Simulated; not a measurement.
# Single-point calculation, with input and output: CaPd

The run: single-point calculation of CaPd (2 atoms in the cell). Method and program: DFT PBE, scalar-relativistic, plane waves, PAW, no spin polarisation.

The structure derives from a Materials Project entry. Figures and captions count atoms from 1; the log counts them from 0 in places.

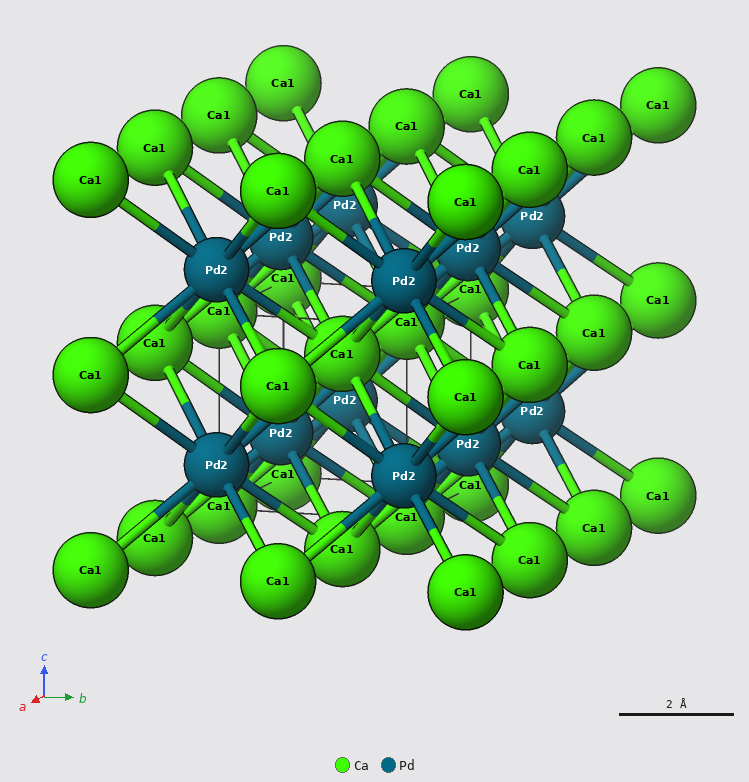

Figure 1. The structure (ball-and-stick view of the cell of the calculation, set on other vectors, repeated 3 × 2 × 2, seen slightly off an axis; atoms are numbered from 1 in the order of the input). Near neighbours in the crystal (not all of them lie inside the picture): Ca has 8 Pd at 3.01 to 3.07 Å; Pd has 8 Ca at 3.01 to 3.07 Å.

Input:
```yaml
crystal:
  lattice:
    - [3.50568548, 0.0, 0.0]
    - [0.0, 3.50568548, 0.0]
    - [0.0, 0.0, 3.50568548]
  atoms:
    - { symbol: Ca, position: [0.0142625459, 0.0, 0.0] }
    - { symbol: Pd, position: [0.5, 0.5, 0.5] }
basis:
  ecutwfc: 420
  fft_grid_basis: typed
kpoints:
  mp_grid: { grid: [10, 10, 10] }
hamiltonian:
  xc: pbe
  pseudopotentials: { kind: paw }
scf:
  occupations: { method: gaussian, width: 0.05 }
output:
  forces: true
  stress: true
  eigenvalues: true
  bader: true
  write_density: true
  volumetric_format: npy
```

Run on 1 thread of Arm Neoverse N1, 98 GiB of memory available, shared host.

Command:
```bash
dft run input.yaml --threads 1 --pin off --max-ram 2560MiB --backend cpu --events-out ev --progress --plain --runs-dir out
```

What the program printed:
```
Engine: dft, aarch64-unknown-linux-gnu
Pseudopotentials: kind: paw
Pseudopotential: Ca, paw, valence charge 10, recommended cutoff 420 eV (normal), Ca.paw
Pseudopotential: Pd, paw, valence charge 18, recommended cutoff 420 eV (normal), Pd.paw
Functional definition: PBE
  parameter kappa = 0.804
  parameter beta = 0.06672455060314922
  exchange = pbe_x(kappa = kappa, mu = beta*pi^2/3)
  correlation = pbe_c(beta = beta)
Crystal: 2 atoms, lattice volume = 43.084 Å³
Basis set: ecut = 420 eV, 847 PW (Γ), exchange–correlation on 48×48×48 points (8 copies of the dense FFT grid, shifted against one another)
Bands: 18, of which v1, the nominal top of the filled ones, is band 14 counted from 1 (13 counted from 0)
Symmetry: 8 space group operations
Space group: P4mm (ITA 99), of the structure as read, at distance tolerance 3.5e-5 Å
k-points: 126 of 1000 (time reversal used)
Non-local potential: Ca, projectors of the file, l = 0: 3, l = 1: 2, l = 2: 2
Non-local potential: Pd, projectors of the file, l = 0: 2, l = 1: 2, l = 2: 2, l = 3: 1
PAW form: soft (Blöchl's): semilocal exchange-correlation on the pseudo side does not see the compensation charge
PAW one-centre angular grid: Ca, 110 points (default); XC on 64 Gauss nodes
PAW one-centre angular grid: Pd, 590 points (default); XC on 64 Gauss nodes
Initial density: superposition of atomic densities (neutral atoms: chi_scale 0, normalization atom), corrected by the library's trained network
Initial wavefunctions: pseudopotential atomic-orbital guess
Functional: x = pbe(κ = 0.804, μ = 0.2195149727645171), c = pbe(β = 0.06672455060314922)
SCF iter   1: F=—  HF=-8791.030865 eV  |F-HF|=—  |Δ(HF+E_count)|=         —  Δρ=1.29e-3  dr2=1.04e-3  ethr=1.77e-3  ⟨swp⟩=6.3  Hψ=12282  notcnv=0
preconditioner: auto → Resta (q_TF=auto, 2.539 Å⁻¹)  ε∞=5.2  [insulator: Δε(μ)=0.147 eV  Ē_g=11.768 eV  σ=0.050 eV  W_gap=0.51  n_scr=18 (ndim 8)  ℏωp=24.0 eV  f_vac=0.000  D(μ)=2.00/eV (n_scr^D=18)  ε∞_Penn≈5.2]
SCF iter   2: F=—  HF=-8791.032102 eV  |F-HF|=—  |Δ(HF+E_count)|=   1.24e-3  Δρ=2.57e-3  dr2=3.65e-3  ethr=3.72e-6  ⟨swp⟩=2.4  Hψ=4374  notcnv=0
SCF iter   3: F=—  HF=-8791.031590 eV  |F-HF|=—  |Δ(HF+E_count)|=   5.12e-4  Δρ=1.01e-3  dr2=4.90e-4  ethr=3.72e-6  ⟨swp⟩=2.0  Hψ=2977  notcnv=0
SCF iter   4: F=—  HF=-8791.031544 eV  |F-HF|=—  |Δ(HF+E_count)|=   4.53e-5  Δρ=2.89e-4  dr2=4.90e-5  ethr=1.75e-6  ⟨swp⟩=2.0  Hψ=2978  notcnv=0
SCF iter   5: F=—  HF=-8791.031523 eV  |F-HF|=—  |Δ(HF+E_count)|=   2.15e-5  Δρ=2.11e-4  dr2=3.09e-5  ethr=1.75e-7  ⟨swp⟩=1.0  Hψ=2257  notcnv=0
SCF iter   6: F=—  HF=-8791.031518 eV  |F-HF|=—  |Δ(HF+E_count)|=   4.28e-6  Δρ=9.20e-5  dr2=6.25e-6  ethr=1.10e-7  ⟨swp⟩=1.1  Hψ=2277  notcnv=0
SCF iter   7: F=—  HF=-8791.031517 eV  |F-HF|=—  |Δ(HF+E_count)|=   1.03e-6  Δρ=3.01e-5  dr2=6.57e-7  ethr=2.23e-8  ⟨swp⟩=1.5  Hψ=2341  notcnv=0
SCF iter   8: F=-8791.031517 eV  HF=-8791.031517 eV  |F-HF|=1.13e-8  |Δ(HF+E_count)|=   1.14e-7  Δρ=4.06e-6  dr2=1.24e-8  ethr=3.57e-10  ⟨swp⟩=3.1  Hψ=7901  notcnv=0
SCF 1 converged in 8 iterations: F = -8791.031517 eV  dr2 = 1.24e-8
  greatest PAW one-centre occupation: 0.999 electrons in one spin orbital (limit 2), on the Pd atom at site 1 (counted from 0), in its partial waves of l = 0
SCF converged after 8 iterations
Free energy (F): -8791.031517 eV
Harris-Foulkes:  -8791.031517 eV  (|F-HF|=1.13e-8)
Internal energy: -8791.029040 eV  (E = F + TS)
E sigma→0 (E₀):  -8791.030278 eV
Entropy (-TS):   -0.002478 eV (-1.239 meV/atom)
Fermi energy:    11.723821 eV
--- Per-component energies (eV) ---
  E_band       = -375.096377
  E_kinetic    = 796.426961
  E_local      = -3104.786674  (includes V_loc(G=0)·N_el)
  E_nonlocal   = 280.816594
  E_hartree    = 1216.497809
  E_xc         = -306.881560
  E_vxc        = -383.964027  (∫ρ·V_xc dr)
  E_paw        = -4609.806520  (= ΣΔE_a)
  E_vpaw       = -396.579405  (= ΣTr[D̂ρ^β])
  E_aug_tail   = 0.000190  (compensation charges beyond the density's cutoff)
  E_ewald      = -3063.295841
  E_smearing   = -0.002478  (= −TS)
  E_closure    = -0.000000  (closes the sum)
  Σ components = -8791.031517   (vs F -8791.031517, Δ=0.00e0)
--- Forces (eV/Å), atoms counted from 1 ---
  atom   1  Ca    -0.13275699     0.00000000     0.00000000
  atom   2  Pd     0.13276474    -0.00000000     0.00000000
  max |Σ_I F_I| component: 7.75e-6 eV/Å
--- Stress (GPa, compression-positive) ---
        1.649054       0.000000       0.000000
        0.000000       1.720090       0.000000
        0.000000       0.000000       1.720090
  P = ⅓ Tr σ = 1.6964 GPa (16.964 kbar)
--- Band table (eV; the first three rows and the last of 126) ---
  k-point 0: bands = ["-72.1454", "-37.8901", "-37.8901", "-37.8893", "-28.7492", "-9.6876", "-9.6871", "-9.6871", "6.5886", "8.4567", "8.4610", "9.7965", "9.7998", "9.7998", "14.7712", "14.7854", "17.5242", "17.5242"]
  k-point 1: bands = ["-72.1453", "-37.8914", "-37.8900", "-37.8892", "-28.7471", "-9.7121", "-9.6861", "-9.6855", "6.7417", "8.4966", "8.5307", "9.7719", "9.7751", "9.8129", "14.7087", "14.7391", "17.0670", "17.0696"]
  k-point 2: bands = ["-72.1452", "-37.8947", "-37.8898", "-37.8889", "-28.7415", "-9.7770", "-9.6819", "-9.6814", "7.1791", "8.5966", "8.7358", "9.7092", "9.7116", "9.8472", "14.4161", "14.5359", "16.3554", "16.3631"]
  k-point 125: bands = ["-72.1440", "-37.9006", "-37.9006", "-37.8998", "-28.6892", "-9.8763", "-9.8758", "-9.8758", "8.9990", "8.9995", "8.9995", "10.4004", "10.4013", "12.2490", "12.2504", "12.2504", "16.4167", "18.1682"]
--- Bader charges: 2 sites ---
  site symbol  charge [e]  shift [e]
     0     Ca      1.2738     0.0000
     1     Pd     -1.2738     0.0000
  estimated error of the sums over rays = 1.5e-4 e
```

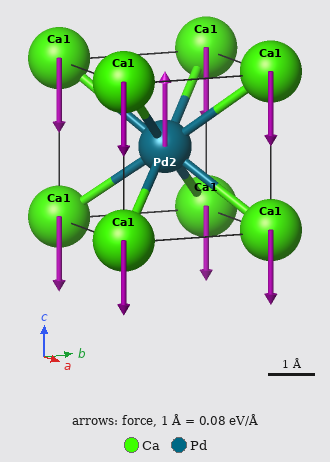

Figure 2. Forces on the atoms as pink arrows (ball-and-stick view of the cell of the calculation, set on other vectors, seen slightly off an axis; atoms are numbered from 1 in the order of the input). The largest act on Pd2 (0.13 eV/Å); Ca1 (0.13 eV/Å). The geometry is not a stationary point of this energy.

Key numbers:

```csv
quantity,value
outcome,converged
space group (tolerance 0.01 Å),P4mm (99)
electrons treated,28
free energy,−8791.0315 eV
Fermi energy,11.724 eV
gap on the k-point mesh,none (metallic)
pressure,1.70 GPa
largest force (length of the vector),0.133 eV/Å
wall time,22 s
peak memory,0.36 GiB
```
